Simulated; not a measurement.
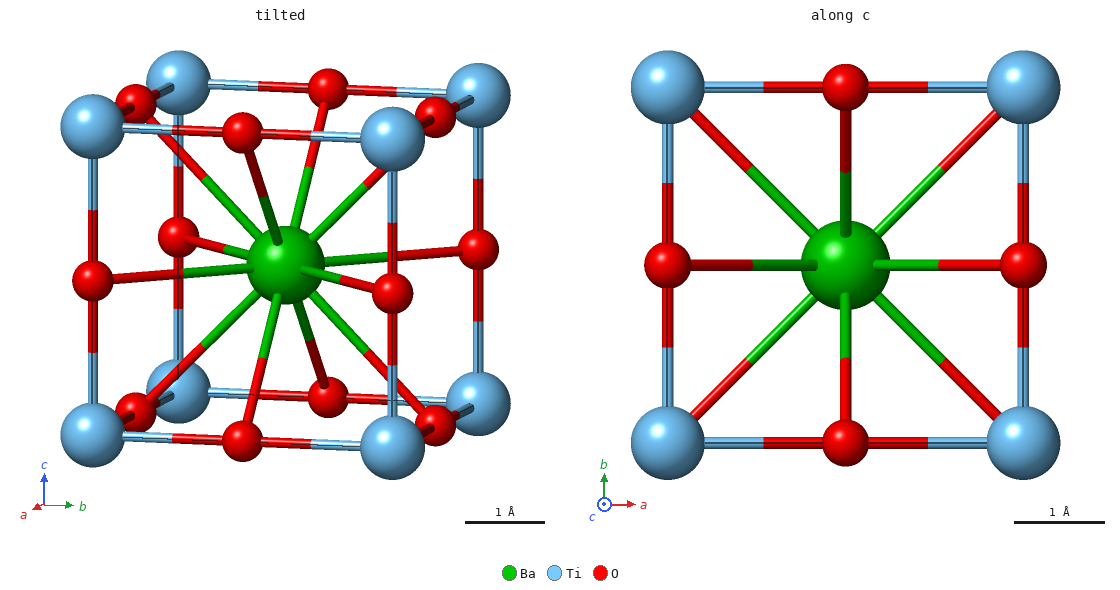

This ball-and-stick model is shown slightly off an axis and along the c axis. The lines enclose the conventional unit cell; boundary atoms appear with their images.

BaTiO$_{3}$, space group Pm-3m (No. 221), a = 3.99 Å, b = 3.99 Å, c = 3.99 Å, α = 90.00°, β = 90.00°, γ = 90.00°.

Results below were computed with DFT, LDA, plane waves, PAW; the settings were a kinetic-energy cutoff of 420 eV, a 6×6×6 sampling of the Brillouin zone, no spin polarisation.

Metal or not?

A semiconductor at this level, with a gap of 1.74 eV, indirect; the smallest direct gap is 1.83 eV.

What pressure does the calculation give for this cell?

The computed pressure is -8.0 GPa (stretched: it would shrink).

Starting structure: a structure as deposited in the Crystallography Open Database. Earlier steps of the study may have refined or changed the cell and positions. A calculation with the program used it as input.

At this level of theory the cell isn't at rest (stretched, at -8 GPa), so its distances can differ from those at equilibrium, the more so the softer the solid.

The LDA single point behind this (5 atoms in its input) took 1.7 s (wall time) on 2 threads of AMD EPYC 7R13 (Zen 3). Launch command: `dft run input.yaml --threads 2 --pin off --max-ram 29491MiB --backend cpu --events-out ev --progress --plain --runs-dir out`. The host was shared with other jobs. The program was a development build.
